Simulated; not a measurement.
# CdTe: single-point calculation

The run: single-point calculation of CdTe (F-43m, 2 atoms in the cell). Method and program: DFT PBE, scalar-relativistic, plane waves, PAW, no spin polarisation.

The structure derives from a Materials Project entry. It belongs to a series of runs on one base structure; here: band edges sought over the zone. Figures and captions count atoms from 1; the log counts them from 0 in places.

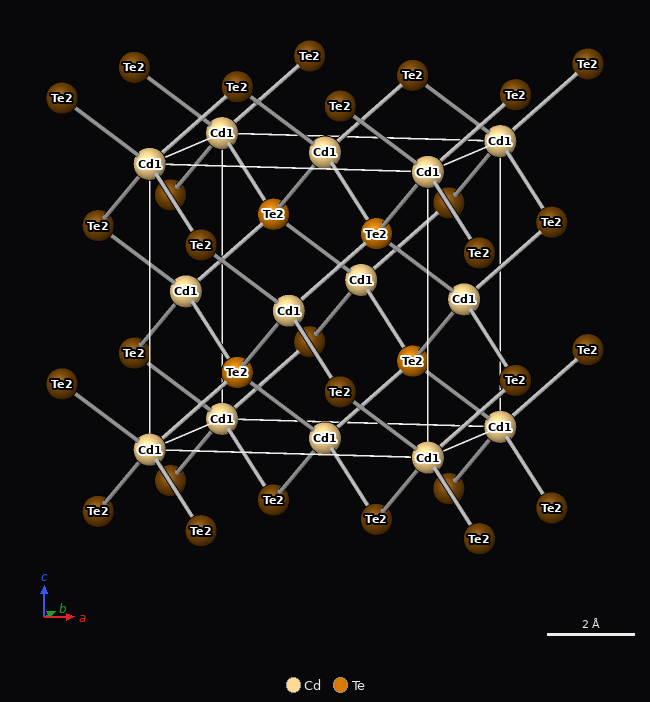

Fig. 1: The structure (ball-and-stick view of the cell 4 times as large as that of the calculation, set on its symmetry axes, seen slightly off an axis; neighbours outside the cell are drawn fainter; atoms are numbered from 1 in the order of the input). Near neighbours in the crystal (not all of them lie inside the picture): Cd has 4 Te at 2.87 Å; Te has 4 Cd at 2.87 Å.

## Input
```yaml
crystal:
  lattice:
    - [0.0, 3.3096311561, 3.3096311561]
    - [3.3096311561, 0.0, 3.3096311561]
    - [3.3096311561, 3.3096311561, 0.0]
  atoms:
    - { symbol: Cd, position: [0.0, 0.0, 0.0] }
    - { symbol: Te, position: [0.75, 0.75, 0.75] }
basis:
  ecutwfc: 420
  xc_grid: 2
kpoints:
  mp_grid: { grid: [10, 10, 10] }
  band_path: { path: [VBM, CBM], npoints: 2 }
hamiltonian:
  xc: pbe
scf:
  occupations: { method: gaussian, width: 0.01 }
output:
  forces: true
  stress: true
  eigenvalues: true
```

Machine: 4 threads of Intel Xeon @ 2.70GHz, 189 GiB of memory available, shared host.

Launch command:
```bash
dft run input.yaml --threads 4 --pin off --max-ram 8192MiB --backend cpu --events-out ev --progress --plain --runs-dir out
```

## Output
```
Engine: dft, x86_64-unknown-linux-gnu
Pseudopotentials: kind: paw
Pseudopotential: Cd, paw, valence charge 20, recommended cutoff 420 eV (normal), Cd.paw
Pseudopotential: Te, paw, valence charge 16, recommended cutoff 420 eV (normal), Te.paw
Functional definition: PBE
  parameter kappa = 0.804
  parameter beta = 0.06672455060314922
  exchange = pbe_x(kappa = kappa, mu = beta*pi^2/3)
  correlation = pbe_c(beta = beta)
Crystal: 2 atoms, lattice volume = 72.505 Å³
Basis set: ecut = 420 eV, 1411 PW (Γ), exchange–correlation on 64×64×64 points (8 copies of the dense FFT grid, shifted against one another)
Bands: 22, of which v1, the nominal top of the filled ones, is band 18 counted from 1 (17 counted from 0)
Symmetry: 24 space group operations
Space group: F-43m (ITA 216), of the structure as read, at distance tolerance 4.2e-5 Å
k-points: 47 of 1000 (time reversal used)
Non-local potential: Cd, projectors of the file, l = 0: 3, l = 1: 2, l = 2: 2, l = 3: 1
Non-local potential: Te, projectors of the file, l = 0: 2, l = 1: 2, l = 2: 2, l = 3: 2
PAW form: soft (Blöchl's): semilocal exchange-correlation on the pseudo side does not see the compensation charge
PAW one-centre angular grid: Cd, 590 points (default); XC on 64 Gauss nodes
PAW one-centre angular grid: Te, 590 points (default); XC on 64 Gauss nodes
Initial density: superposition of atomic densities (neutral atoms: chi_scale 0, normalization atom), corrected by the library's trained network
Initial wavefunctions: pseudopotential atomic-orbital guess
Functional: x = pbe(κ = 0.804, μ = 0.2195149727645171), c = pbe(β = 0.06672455060314922)
SCF iter   1: F=—  HF=-15235.340185 eV  |F-HF|=—  |Δ(HF+E_count)|=         —  Δρ=1.49e-3  dr2=4.12e-3  ethr=1.77e-3  ⟨swp⟩=6.3  Hψ=4933  notcnv=0
preconditioner: auto → none  [insulator: Δε(μ)=0.558 eV  Ē_g=11.162 eV  σ=0.010 eV  W_gap=1.00  n_scr=14 (ndim 8)  ℏωp=18.5 eV  f_vac=0.207  D(μ)=0.00/eV (n_scr^D=0)  ε∞_Penn≈3.7]
SCF iter   2: F=—  HF=-15235.339316 eV  |F-HF|=—  |Δ(HF+E_count)|=   8.69e-4  Δρ=5.49e-4  dr2=2.25e-4  ethr=1.14e-5  ⟨swp⟩=3.0  Hψ=2209  notcnv=0
SCF iter   3: F=—  HF=-15235.339377 eV  |F-HF|=—  |Δ(HF+E_count)|=   6.05e-5  Δρ=1.99e-4  dr2=3.07e-5  ethr=6.24e-7  ⟨swp⟩=3.0  Hψ=2058  notcnv=0
SCF iter   4: F=—  HF=-15235.339416 eV  |F-HF|=—  |Δ(HF+E_count)|=   3.90e-5  Δρ=8.98e-5  dr2=8.43e-6  ethr=8.54e-8  ⟨swp⟩=2.4  Hψ=1764  notcnv=0
SCF iter   5: F=—  HF=-15235.339431 eV  |F-HF|=—  |Δ(HF+E_count)|=   1.53e-5  Δρ=2.51e-5  dr2=5.49e-7  ethr=2.34e-8  ⟨swp⟩=2.0  Hψ=1563  notcnv=0
SCF iter   6: F=-15235.339433 eV  HF=-15235.339433 eV  |F-HF|=4.27e-8  |Δ(HF+E_count)|=   2.23e-6  Δρ=3.24e-6  dr2=9.40e-9  ethr=2.78e-10  ⟨swp⟩=7.0  Hψ=4808  notcnv=0
SCF 1 converged in 6 iterations: F = -15235.339433 eV  dr2 = 9.40e-9
  greatest PAW one-centre occupation: 1.000 electrons in one spin orbital (limit 2), on the Cd atom at site 0 (counted from 0), in its partial waves of l = 0
```

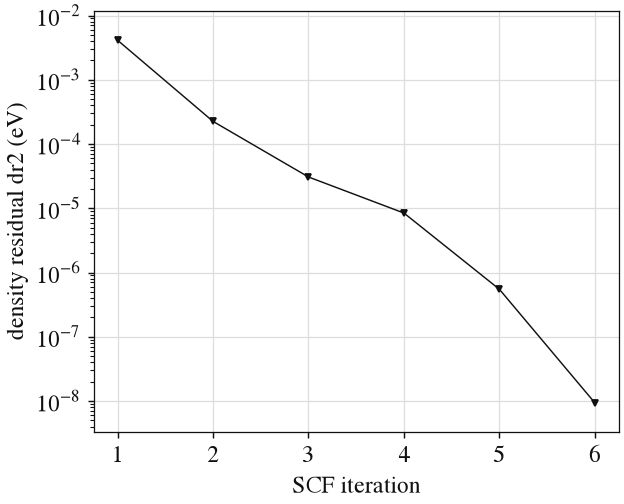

Fig. 2: Convergence of the self-consistent field: density residual dr2 against the SCF iteration. The residual falls at every step.

```
NSCF: frozen V_eff on 16 k-points
NSCF: frozen V_eff on 16 k-points
NSCF: frozen V_eff on 7 k-points
NSCF: frozen V_eff on 2 k-points
NSCF: frozen V_eff on 2 k-points
NSCF: frozen V_eff on 2 k-points
NSCF: frozen V_eff on 2 k-points
NSCF: frozen V_eff on 2 k-points
NSCF: frozen V_eff on 2 k-points
NSCF: frozen V_eff on 3 k-points
SCF converged after 6 iterations
Free energy (F): -15235.339433 eV
Harris-Foulkes:  -15235.339433 eV  (|F-HF|=4.27e-8)
Internal energy: -15235.339433 eV  (E = F + TS)
E sigma→0 (E₀):  -15235.339433 eV
Fermi energy:    6.887508 eV
--- Per-component energies (eV) ---
  E_band       = -815.328892
  E_kinetic    = 684.541627
  E_local      = -5556.589348  (includes V_loc(G=0)·N_el)
  E_nonlocal   = -276.748012
  E_hartree    = 2789.667506
  E_xc         = -300.455510
  E_vxc        = -324.981060  (∫ρ·V_xc dr)
  E_paw        = -8746.036123  (= ΣΔE_a)
  E_vpaw       = -920.890159  (= ΣTr[D̂ρ^β])
  E_aug_tail   = -0.000160  (compensation charges beyond the density's cutoff)
  E_ewald      = -3829.719413
  E_smearing   = -0.000000  (= −TS)
  E_closure    = 0.000000  (closes the sum)
  Σ components = -15235.339433   (vs F -15235.339433, Δ=0.00e0)
--- Forces (eV/Å), atoms counted from 1 ---
  atom   1  Cd    -0.00000000     0.00000000    -0.00000000
  atom   2  Te     0.00000000    -0.00000000     0.00000000
  max |Σ_I F_I| component: 1.50e-16 eV/Å
--- Stress (GPa, compression-positive) ---
       -0.015615       0.000000      -0.000000
       -0.000000      -0.015615       0.000000
        0.000000       0.000000      -0.015615
  P = ⅓ Tr σ = -0.0156 GPa (-0.156 kbar)
--- Band table (eV; the first three rows and the last of 47) ---
  k-point 0: bands = ["-95.3808", "-56.4429", "-56.4429", "-56.4429", "-29.2949", "-29.2949", "-29.2949", "-29.2890", "-29.2890", "-4.2363", "-1.4843", "-1.4843", "-1.4843", "-1.2673", "-1.2673", "6.5952", "6.5952", "6.5952", "7.1796", "11.2494", "11.2494", "11.2494"]
  k-point 1: bands = ["-95.3808", "-56.4429", "-56.4429", "-56.4429", "-29.2949", "-29.2949", "-29.2949", "-29.2890", "-29.2890", "-4.2036", "-1.4783", "-1.4783", "-1.4574", "-1.2678", "-1.2678", "5.7008", "6.5162", "6.5162", "7.8990", "11.1850", "11.3789", "11.3789"]
  k-point 2: bands = ["-95.3808", "-56.4429", "-56.4429", "-56.4429", "-29.2949", "-29.2948", "-29.2948", "-29.2890", "-29.2890", "-4.1177", "-1.4632", "-1.4632", "-1.3716", "-1.2681", "-1.2681", "4.5687", "6.3265", "6.3265", "8.4096", "11.4631", "11.6510", "11.6510"]
  k-point 46: bands = ["-95.3808", "-56.4430", "-56.4430", "-56.4430", "-29.2950", "-29.2947", "-29.2945", "-29.2890", "-29.2888", "-3.7935", "-1.3802", "-1.3747", "-1.2972", "-1.2612", "-0.7887", "2.6967", "4.5572", "4.6823", "10.4424", "10.8529", "12.6106", "13.1663"]
```

## Summary

- outcome: converged
- space group (tolerance 0.01 Å): F-43m (216)
- electrons treated: 36
- free energy: −15235.3394 eV
- Fermi energy: 6.888 eV
- gap on the k-point mesh: 0.58 eV
- gap on the band path: 0.58 eV
- pressure: −0.02 GPa
- largest force (length of the vector): under 0.001 eV/Å
- wall time: 4.1 s (CPU time 13 s)
- peak memory: 0.47 GiB
